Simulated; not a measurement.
# Phonons of CaHg

CaHg, cubic, space group Pm3̄m (No. 221), with a = 3.653 Å. The phonons were computed with LDA from force constants that density-functional perturbation theory gave on 3 × 3 × 3 wavevectors, at the computed lattice constants. The density of states is smoothed a little.

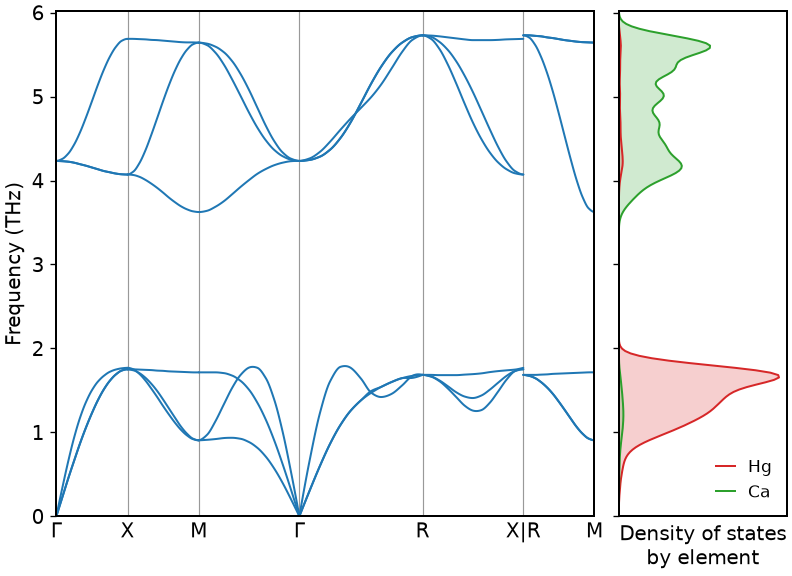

The highest frequency on these lines is 5.73 THz, at R. A gap from 1.78 to 3.62 THz parts the acoustic from the optical branches. Under the gap Hg carries about 95 % of the kinetic energy, over it Ca carries about 95 %. The density of states peaks near 1.65 THz; half of all modes lie below 1.77 THz. The slopes of the acoustic branches next to Γ give speeds of sound towards X of 2.0 km/s for the two transverse waves and 2.9 km/s for the longitudinal one. With these modes the heat capacity at 300 K is 97 % of the Dulong–Petit value. The zero-point energy comes to 19.5 meV per atom.

| point | frequencies (THz) |
| --- | --- |
| Γ | 0.00 (3×), 4.23 (3×) |
| X | 1.75 (2×), 1.77, 4.07 (2×), 5.69 |
| M | 0.91 (2×), 1.71, 3.62, 5.64 (2×) |
| R | 1.68 (3×), 5.73 (3×) |

The structure is taken as given: this run doesn't tell whether it is the form that the compound takes at room conditions.

Measured cost: 97 s on 2 threads of AMD EPYC 9R45 (Zen 5), shared host (DFPT phonons, LDA, CaHg, 2 atoms, k-mesh 12×12×12, cutoff 420 eV, q-mesh 3×3×3).
